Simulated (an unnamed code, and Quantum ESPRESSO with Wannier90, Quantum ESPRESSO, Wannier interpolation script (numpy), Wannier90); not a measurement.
**Do two codes agree on the Hall response of MoW?**

Aim: run one cell of MoW through two programs and see how far the Hall conductivities agree.

Method: PBE, plane waves, spinors with spin–orbit coupling; Wannier interpolation, in the unnamed code, and Quantum ESPRESSO with Wannier90.

### 1. The starting structure

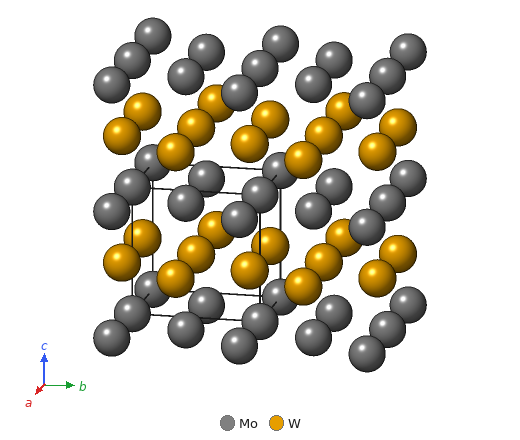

The starting structure, seen slightly off an axis (molybdenum grey, tungsten orange). 2×2×2 cells are drawn. This picture shows the conventional cell, with its axes. Some periodic images of atoms are drawn too.

The cell is taken from the Materials Project. The cell comes from a database of computed structures and need not be a phase that has been made.

### 2. SCF on spinors, the unnamed code

A spin Hall current needs spin–orbit coupling here, so the states are spinors from the start. The run fixes the density and the energy scale for the windows of the Wannier step. A path through the zone is solved too, as a test for the model.

Input file input.yaml:

```yaml
crystal:
  lattice:
    - [1.5792827, -2.23429939, 0.0]
    - [1.5792827, 2.23429939, 0.0]
    - [0.0, 0.0, 4.48659404]
  atoms:
    - { symbol: Mo, position: [0.0, 0.0, 0.0] }
    - { symbol: W, position: [0.5, 0.5, 0.5] }
kpoints:
  mp_grid: { grid: [8, 8, 5] }
  band_path:
    path:
      - [0.0, 0.0, 0.0]
      - [-0.5, 0.5, 0.0]
      - [-0.3749041967, 0.6250958033, 0.0]
      - [0.3749041967, 0.3749041967, 0.0]
      - [0.0, 0.0, 0.0]
      - [0.0, 0.0, 0.5]
    npoints: 15
scf:
  occupations: { method: fermi_dirac, width: 0.05 }
  n_extra_bands: 26
  max_iter: 120
hamiltonian:
  xc: pbe
magnetization:
  noncollinear: true
  spin_orbit: true
output:
  write_bands: true
  eigenvalues: true
checkpoint:
  write: ck
```

The run is started by

```console
$ dft run input.yaml --threads 2 --pin off --max-ram 6144MiB --backend cpu --events-out ev --progress --plain --runs-dir out
```

Numbers of over 12 decimals in the logs are rounded to 6 here.

Log:

```text
scf.n_extra_bands = 26 over 28 filled bands (N_el = 28.0): the run solves 54 bands
Engine: dft, aarch64-unknown-linux-gnu
Pseudopotentials: kind: paw_fr
Pseudopotential: Mo, paw_fr, valence charge 14, recommended cutoff 420 eV (normal), Mo.paw#standard-fr
Pseudopotential: W, paw_fr, valence charge 14, recommended cutoff 420 eV (normal), W.paw#standard-fr
Functional definition: PBE
[...]
k-point 0: bands = [... 24 lower, 20.3315, 20.3315, 20.6316, 20.6316, 22.7454, 22.7454, 23.3443, 23.3443, ... 22 higher]
  k-point 1: bands = [... 24 lower, 20.3164, 20.3164, 20.9283, 20.9283, 21.6149, 21.6149, 23.1692, 23.1692, ... 22 higher]
  k-point 2: bands = [... 24 lower, 19.9931, 19.9931, 20.2323, 20.2323, 22.0993, 22.0993, 22.8369, 22.8369, ... 22 higher]
  k-point 62: bands = [... 24 lower, 20.0385, 20.0385, 21.8293, 21.8293, 22.0576, 22.0576, 22.6859, 22.6859, ... 22 higher]
[key lines of the parts left out:]
SCF converged after 8 iterations
Magnetization: |M| = 0.0000 μB,  M = (+0.0000, +0.0000, +0.0000) μB
Free energy (F): -15366.676765 eV
Fermi energy:    21.645633 eV
```

It took 17 s on 2 threads of Arm Neoverse V1, shared host; peak memory 0.51 GiB; 35 s of CPU time.

Read from the output:

- Fermi energy: 21.65 eV

The run, held to time reversal, converged; its Fermi energy lies at 21.65 eV on this program's zero.

### 3. Overlaps and projections

Hall sums need up to millions of k-points, far too many to solve directly. Wannier functions carry the Hamiltonian from a coarse mesh to any point. States in the frozen window are kept exactly on the mesh, and the wide outer window gives the s and p orbitals states to project on.

Trial orbitals: Mo 5s, Mo 5p, Mo 4d, W 6s, W 6p and W 5d (36 spinor functions). The windows are counted from the Fermi energy of the run before: outer to 39.5 eV above it, frozen to 3.0 eV.

input.yaml, the sections that differ from step 2:

```yaml
kpoints:
  mp_grid: { grid: [8, 8, 5] }
checkpoint:
  read: ck
output:
  wannier:
    kmesh: [5, 5, 3]
    projections:
      - { species: Mo, l: s, shell: 5 }
      - { species: Mo, l: p, shell: 5 }
      - { species: Mo, l: d, shell: 4 }
      - { species: W, l: s, shell: 6 }
      - { species: W, l: p, shell: 6 }
      - { species: W, l: d, shell: 5 }
    seedname: w
    disentanglement: { window: [12.99, 61.11], frozen_window: [12.99, 24.65] }
# crystal, scf, hamiltonian, magnetization: as in step 2
```

Log:

```text
Mo: the file doesn't list 5p, so it is added from the neutral free atom; the dataset's partial waves leave at most 2.4e-3 of an orbital's norm unspanned inside its sphere
W: the file doesn't list 6p, so it is added from the neutral free atom; the dataset's partial waves leave at most 4.2e-4 of an orbital's norm unspanned inside its sphere
[...]
Crystal: 2 atoms, lattice volume = 31.663 Å³
[...]
k-point 0: bands = [... 24 lower, 20.3315, 20.3315, 20.6316, 20.6316, 22.7454, 22.7454, 23.3444, 23.3444, ... 22 higher]
  k-point 1: bands = [... 24 lower, 20.3164, 20.3164, 20.9283, 20.9283, 21.6149, 21.6149, 23.1693, 23.1693, ... 22 higher]
  k-point 2: bands = [... 24 lower, 19.9932, 19.9932, 20.2322, 20.2322, 22.0994, 22.0994, 22.8370, 22.8370, ... 22 higher]
  k-point 62: bands = [... 24 lower, 20.0385, 20.0385, 21.8293, 21.8293, 22.0576, 22.0576, 22.6859, 22.6859, ... 22 higher]
[key lines of the parts left out:]
SCF converged after 2 iterations
Magnetization: |M| = 0.0000 μB,  M = (+0.0000, +0.0000, +0.0000) μB
Free energy (F): -15366.676765 eV
Fermi energy:    21.645635 eV
```

Wall time 44 s (2 threads); peak memory 0.76 GiB.

The run wrote the overlaps, projections and energies for the next step.

### 4. Berry-phase sums

The spin Berry curvature peaks sharply where spin–orbit coupling splits states near the Fermi energy, so the sum is repeated on finer meshes, and a temperature smooths the occupation step.

A script picks the subspace from the projections, lowers the spread by a short descent, and takes spin and orbital operators from the orthonormalised projections. Pairs of states closer than 0.02 eV are damped in the spin and orbital sums (the key broadening serves the optics alone). Meshes are rounded to multiples of the Wannier mesh, and the results are averaged over the point group, which imposes its zeros and equalities. The tops of the windows are set anew from the energies on the Wannier mesh. 

Input file berry.in:

```
seed = w
model = projections
fermi_energy = 21.64563
temperature = 300
threads = 2
electrons = 12
meshes = 20 20 12  40 40 24  60 60 36
reduce_mesh = true
outer_window = 12.99 58.61
frozen_window = 12.99 24.65
subspace_iterations = 15
spread_steps = 150
start = atomic
broadening = 0.05
bands_file = bands.tsv
path = 0 0 0  -0.5 0.5 0  -0.3749042 0.6250958 0  0.3749042 0.3749042 0  0 0 0  0 0 0.5
check_window = 1.5
```

The run is started by

```console
$ python berry.py berry.in
```

Log:

```text
Wannier interpolation of Berry-phase quantities

 bands 86, functions 36, k-points 75 (5 5 3), neighbours 8
 states in the outer window: 60 to 68; frozen: 16 to 22
 subspace: Omega_I = 34.3336 A^2 after 15 iterations; least singular value of the projections 3.86e-02; spread descent 150 steps; share on the trial orbitals 0.9912
 total spread 41.8428 A^2
   n      centre (A)                     spread (A^2)
   1   -0.8245   -0.0008   -0.0004     1.2630
   2    0.0005    0.5780    0.5818     1.2933
   3    0.0001   -0.5752    0.5820     1.2935
   4    0.0002    0.5766   -0.5817     1.2931
   5    0.8242    0.0006    0.0002     1.2626
   6   -0.8244    0.0002    0.0001     1.2630
[...]
sums are averaged over 16 operations of the point group (8 with time reversal)
 Fermi level of the model for 12 electrons at 300 K: 21.7215 eV (+76 meV from the typed one)

 bands on the path within 1.5 eV of the Fermi level: miss against the run's own, r.m.s. 37.7 meV, largest 149 meV (752 levels)
 model ready after 27 s

 anomalous Hall conductivity at the Fermi level (S/cm)
   mesh            T = 0: yz          zx          xy    |  T: yz          zx          xy       seconds   points summed
   20   20   12          0.0         0.0         0.0  |         0.0         0.0         0.0       7.1      4800
   40   40   24          0.0         0.0         0.0  |         0.0         0.0         0.0      11.6      7875
   60   60   36          0.0         0.0         0.0  |         0.0         0.0         0.0      33.0     22575
 mesh 20 20 12: spin Hall z:xy x:yz y:zx    -393.4    -593.5    -476.3; orbital    4786.0    4627.7    4943.6; Nernst   0.000   0.000   0.000
 mesh 40 40 24: spin Hall z:xy x:yz y:zx    -462.9    -579.9    -460.7; orbital    4786.7    4658.3    4840.6; Nernst   0.000   0.000   0.000
 mesh 60 60 36: spin Hall z:xy x:yz y:zx    -469.0    -553.8    -487.7; orbital    4797.2    4673.4    4813.6; Nernst   0.000   0.000   0.000
 largest part removed by the averaging on the shifted mesh 20 20 12 (noise of model and mesh): ahc 7, shc 25, ohc 185

 at the Fermi level, T = 300 K: states below 11.992, density of states 0.962 /eV a cell
[...]
plasma energies xx yy zz (eV):    7.654    7.570    7.406
[...]
spin Hall conductivity ((hbar/e) S/cm); rows current, columns field
   x         0.0        0.0        0.0
             0.0        0.0     -553.8
             0.0      478.2        0.0
   y         0.0        0.0      536.0
             0.0        0.0        0.0
          -487.7        0.0        0.0
   z         0.0     -469.0        0.0
           500.6        0.0        0.0
             0.0        0.0        0.0
 orbital (atom-centred) Hall conductivity ((hbar/e) S/cm); rows current, columns field
   x         0.0        0.0        0.0
             0.0        0.0     4673.4
             0.0    -4772.0        0.0
   y         0.0        0.0    -4889.0
             0.0        0.0        0.0
          4813.6        0.0        0.0
   z         0.0     4797.2        0.0
         -4780.8        0.0        0.0
             0.0        0.0        0.0
[...]
done after 79 s
```

Run time: 79 s. Hardware: 2 threads; peak memory 0.42 GiB; 2.3 min of CPU time.

Counting electrons on the dense mesh moves the Fermi energy by +76 meV from the typed one; the mesh and smearing of the self-consistent run and the miss of the model all enter. All sums of the script use the moved value.

The model follows the run's bands within 1.5 eV of the Fermi energy to 38 meV r.m.s. and 149 meV at worst, inside the 50 and 400 meV that were set as limits.

On the meshes from coarse to fine the spin Hall component z:xy at 300 K reads -393, -463 and -469 (hbar/e) S/cm. The last step changes it by about 1 %.

T = 300 K, mesh [60, 60, 36]. The spin Hall conductivity by shift of the Fermi energy, zero at the neutral filling; values in (hbar/e) S/cm:

```tsv
shift of the Fermi energy (eV)	z:xy	x:yz	y:zx
-1.4	-458	-474	-454
-1.2	-591	-596	-633
-1.0	-742	-695	-733
-0.8	-710	-693	-683
-0.6	-727	-714	-728
-0.4	-633	-651	-560
-0.2	-506	-602	-516
0.0	-469	-554	-488
0.2	-572	-546	-386
0.4	-506	-486	-386
0.6	-387	-405	-381
0.8	-341	-359	-373
1.0	-344	-348	-374
1.2	-319	-332	-339
1.4	-251	-188	-210
```

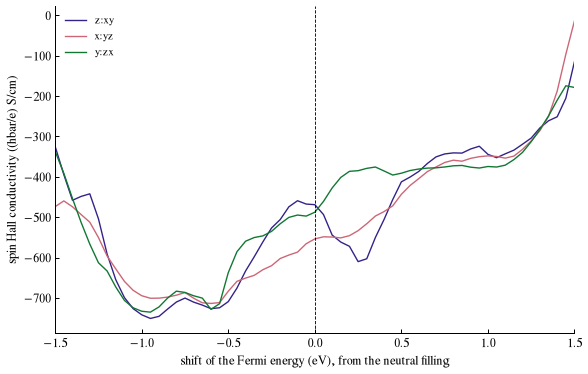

Spin Hall conductivity against shift of the Fermi energy.

### 5. The state with spin–orbit coupling, Quantum ESPRESSO

The second program starts from the same cell.

Input file scf.in:

```
&control
  calculation = 'scf', prefix = 'w', outdir = './tmp', pseudo_dir = './pseudo'
/
&system
  ibrav = 0, nat = 2, ntyp = 2
  ecutwfc = 68
  occupations = 'smearing', smearing = 'fd', degauss = 0.003675
  nbnd = 55
  noncolin = .true., lspinorb = .true.
/
&electrons
  conv_thr = 1e-09, mixing_beta = 0.4, mixing_mode = 'plain', electron_maxstep = 100
/
CELL_PARAMETERS angstrom
 1.57928270 -2.23429939 0.00000000
 1.57928270 2.23429939 0.00000000
 0.00000000 0.00000000 4.48659404
ATOMIC_SPECIES
 Mo 1.0 Mo.upf
 W 1.0 W.upf
ATOMIC_POSITIONS crystal
 Mo 0.00000000 0.00000000 0.00000000
 W 0.50000000 0.50000000 0.50000000
K_POINTS automatic
 8 8 5 0 0 0
```

The run is started by

```console
$ OMP_NUM_THREADS=1 mpirun -n 2 pw.x -nk 2 -in scf.in > scf.out
```

Log:

```text
[excerpt: banner, timings and solver notes left out]
Program PWSCF v.7.5 starts
     bravais-lattice index     =            0
     lattice parameter (alat)  =       5.1705  a.u.
     unit-cell volume          =     213.6705 (a.u.)^3
     number of atoms/cell      =            2
     number of atomic types    =            2
     number of electrons       =        28.00
     number of Kohn-Sham states=           55
[...]
Called by electrons:
     Called by c_bands:
     Called by *egterg:
     Called by h_psi:
     General routines
     Parallel routines
=------------------------------------------------------------------------------=
   JOB DONE.
=------------------------------------------------------------------------------=
=------------------------------------------------------------------------------=
   JOB DONE.
=------------------------------------------------------------------------------=
[key lines of the parts left out:]
!    total energy              =    -292.54840682 Ry
the Fermi energy is    21.7436 ev
convergence has been achieved in  10 iterations
```

Read from the output:

* Fermi energy: 21.74 eV

The run, held to time reversal, converged; its Fermi energy lies at 21.74 eV on this program's zero.

### 6. States on the Wannier mesh

This interface needs every point of a uniform mesh, without symmetry, and many empty states for the outer window.

Input file nscf.in:

```
&control
  calculation = 'nscf', prefix = 'w', outdir = './tmp', pseudo_dir = './pseudo', verbosity = 'low'
/
&system
  ibrav = 0, nat = 2, ntyp = 2
  ecutwfc = 68
  occupations = 'smearing', smearing = 'fd', degauss = 0.003675
  nbnd = 90
  noncolin = .true., lspinorb = .true.
  nosym = .true., noinv = .true.
/
&electrons
  conv_thr = 1e-09, mixing_beta = 0.4, mixing_mode = 'plain', electron_maxstep = 100, diago_full_acc = .true.
/
CELL_PARAMETERS angstrom
 1.57928270 -2.23429939 0.00000000
 1.57928270 2.23429939 0.00000000
 0.00000000 0.00000000 4.48659404
ATOMIC_SPECIES
 Mo 1.0 Mo.upf
 W 1.0 W.upf
ATOMIC_POSITIONS crystal
 Mo 0.00000000 0.00000000 0.00000000
 W 0.50000000 0.50000000 0.50000000
K_POINTS crystal
75
 0.0000000000 0.0000000000 0.0000000000 0.01333333
 0.0000000000 0.0000000000 0.3333333333 0.01333333
 0.0000000000 0.0000000000 0.6666666667 0.01333333
 ... (the rest of the uniform mesh)
```

The run is started by

```console
$ OMP_NUM_THREADS=1 mpirun -n 2 pw.x -nk 2 -in nscf.in > nscf.out
```

Log:

```text
[excerpt: banner, timings and solver notes left out]
[banner, memory and clock lines left out]
     bravais-lattice index     =            0
     lattice parameter (alat)  =       5.1705  a.u.
     unit-cell volume          =     213.6705 (a.u.)^3
     number of atoms/cell      =            2
     number of atomic types    =            2
     number of electrons       =        28.00
     number of Kohn-Sham states=           90
     kinetic-energy cutoff     =      68.0000  Ry
     charge density cutoff     =     272.0000  Ry
[...]
45.1983  45.1983  46.9431  46.9431  49.1572  49.1572  49.7112  49.7112
    50.2754  50.2754  51.0710  51.0710  52.2138  52.2138  53.9319  53.9319
    55.3845  55.3845  56.1977  56.1977  56.5241  56.5241  56.9468  56.9468
    61.3023  61.3023  61.6927  61.6927  62.8756  62.8756  63.6544  63.6544
    64.7411  64.7411
     the Fermi energy is    21.7840 ev
     (compare with:    21.7436 eV, computed in scf)
     XML data file, pseudopotentials, collected wavefunctions
```

### 7. The interface to Wannier90

Overlaps between neighbouring points give spreads and the position operator; the spin matrices serve the spin current.

Input file pw2wan.in:

```
&inputpp
  outdir = './tmp', prefix = 'w', seedname = 'w'
  write_mmn = .true., write_amn = .true., write_spn = .true., spn_formatted = .true.
/
```

The run is started by

```console
$ OMP_NUM_THREADS=1 mpirun -n 2 pw2wannier90.x -in pw2wan.in > pw2wannier90.out
```

Log:

```text
[excerpt: banner, timings and solver notes left out]
[banner, memory and clock lines left out]
     Reading nscf_save data
     ./tmp/w.save/
     IMPORTANT: XC functional enforced from input :
     Exchange-correlation= PBE
                           (   1   4   3   4   0   0   0)
     Any further DFT definition will be discarded
     Please, verify this is what you really want
     Reading collected, re-writing distributed wavefunctions
      Spin CASE ( non-collinear )
  Wannier mode is: standalone
  -----------------
  *** Reading nnkp
  -----------------
[...]
0.000000    0.000000    0.000000  1  1  1    1.000000
[... cut ...]
  *** Compute  A projections
  Number of local k points =       75
  AMN calculated
  ---------------
  *** Compute  M
  ---------------
  Number of local k points =       75
  MMN calculated
  ------------------
  *** Compute  Spin
  ------------------
  Number of local k points =       75
  SPIN calculated
  *** Orbital terms are not computed
  *** SHC terms are not computed
  ----------------
  *** Write bands
  ----------------
  *** Plot info is not printed
  *** Parity info is not printed
  ------------
  *** Stop pp
  ------------
     Internal routines:
     Internal routines:
```

### 8. Wannier90

The subspace is chosen for smoothness across the zone with the frozen states kept; with no localisation steps the functions are the projections of the trial orbitals on that subspace.

Input file w.win:

```
num_wann = 36
num_bands = 74
exclude_bands = 1-16
dis_win_max = 63.23
dis_froz_max = 24.74
dis_num_iter = 100
dis_conv_tol = 1e-7
dis_mix_ratio = 0.8
num_iter = 0
conv_tol = 1e-6
conv_window = 4
num_print_cycles = 50
guiding_centres = true
spinors = true
spn_formatted = true
write_u_matrices = true
begin projections
f=0.000000,0.000000,0.000000:s;p;d
f=0.500000,0.500000,0.500000:s;p;d
end projections
begin unit_cell_cart
ang
 1.57928270 -2.23429939 0.00000000
 1.57928270 2.23429939 0.00000000
 0.00000000 0.00000000 4.48659404
end unit_cell_cart
begin atoms_frac
Mo 0.00000000 0.00000000 0.00000000
W 0.50000000 0.50000000 0.50000000
end atoms_frac
mp_grid = 5 5 3
begin kpoints
 0.0000000000 0.0000000000 0.0000000000
 0.0000000000 0.0000000000 0.3333333333
 0.0000000000 0.0000000000 0.6666666667
 ... (the rest of the uniform mesh)
end kpoints
```

The run is started by

```console
$ OMP_NUM_THREADS=1 mpirun -n 2 wannier90.x w > wannier90.out
```

Log:

```text
[excerpt: banners, tables of k-points and intermediate centres left out]
                                    SYSTEM
                                    ------
                              Lattice Vectors (Ang)
                    a_1     1.579283  -2.234299   0.000000
                    a_2     1.579283   2.234299   0.000000
                    a_3     0.000000   0.000000   4.486594
                   Unit Cell Volume:      31.66271  (Ang^3)
                        Reciprocal-Space Vectors (Ang^-1)
                    b_1     1.989253  -1.406075   0.000000
[...]
 All done: wannier90 exiting
```

Wannier90's subspace iteration was stopped at its cap, which is common practice; the check of the interpolation is the first test of the model.

Read from the output:

- gauge-invariant spread: 32.58 Å²
- diagonal spread: 0.003123 Å²
- off-diagonal spread: 22.49 Å²
- total spread: 55.07 Å²

Interpolated by postw90 (geninterp) along a path through the zone, the model misses the run's bands near the Fermi energy by 42 meV r.m.s. (192 meV at most).

(Part 1 of 2 ends here.)

[Logs and program files are shortened in this print: banners, set-up blocks, solver, clock and traceback lines can be left out without a mark of their own.]

[Logs are printed without paths, hosts, clocks, repeated set-up lines and the standing remarks that a program may print on its own settings, such as how far it seeks lower states.]

[Hosts, paths, dates, database ids (printed as entryN), source tags and the programs' standing remarks are cut or masked in the printed files.]

[Where a cell is said to come from a database of computed structures, the database is the Materials Project.]

[Lattice constants of own cells that a recipe calls measured were typed without a cited source.]
